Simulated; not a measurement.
# ε₂ of WS₂ by LDA, r²SCAN and PBE

Tungstenite (WS₂) in the hexagonal space group P6₃/mmc; a = 3.180 Å and c = 12.500 Å. The same cell was run with LDA, r²SCAN and PBE on 9 × 9 × 2 k-points, from independent transitions between the bands. The plot shows ε₂ for a field across the optic axis.

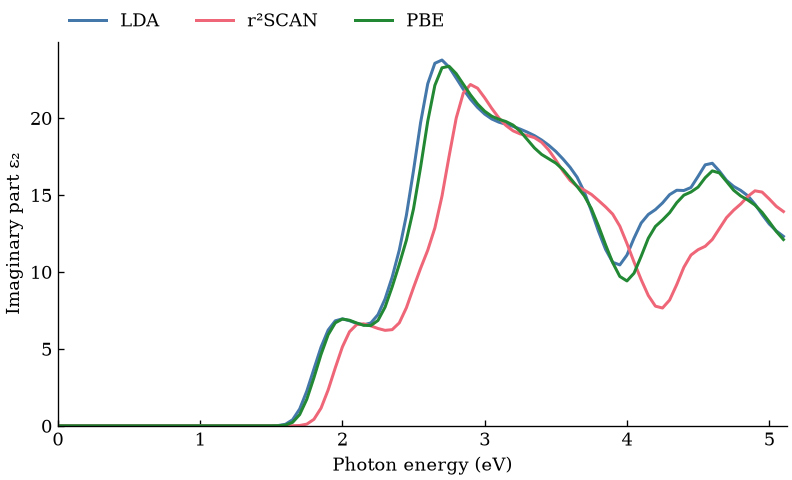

| functional | smallest vertical gap (eV) | ε∞, field across the optic axis | one peak of ε₂ (eV) |
| --- | --- | --- | --- |
| LDA | 1.72 | 14.80 | 2.7 |
| r²SCAN | 1.86 | 13.38 | 2.9 |
| PBE | 1.74 | 14.43 | 2.7 |

r²SCAN opens the widest vertical gap, 1.86 eV, 0.14 eV more than LDA, and has the lowest ε∞. Small bumps can be left over from the k-mesh. Local fields are left out. With LDA the smallest gap of all, 1.11 eV on the mesh, is indirect; the weak absorption that sets in there needs phonons and is missing here. These functionals as a rule give too small a gap, while the missing spin–orbit coupling, sizeable for W, as a rule widens it.

Unless a measurement is named, the values are calculated.

Wall times of the underlying runs (SCF and optical response, WS2, 6 atoms, k-mesh 8×8×2, dense mesh 9×9×2), all on 4 threads of Arm Neoverse V2, shared host:

| level | cutoff | wall time |
| --- | --- | --- |
| PBE | 420 eV | 45 s |
| r2SCAN | 500 eV | 61 s |
| LDA | 420 eV | 46 s |
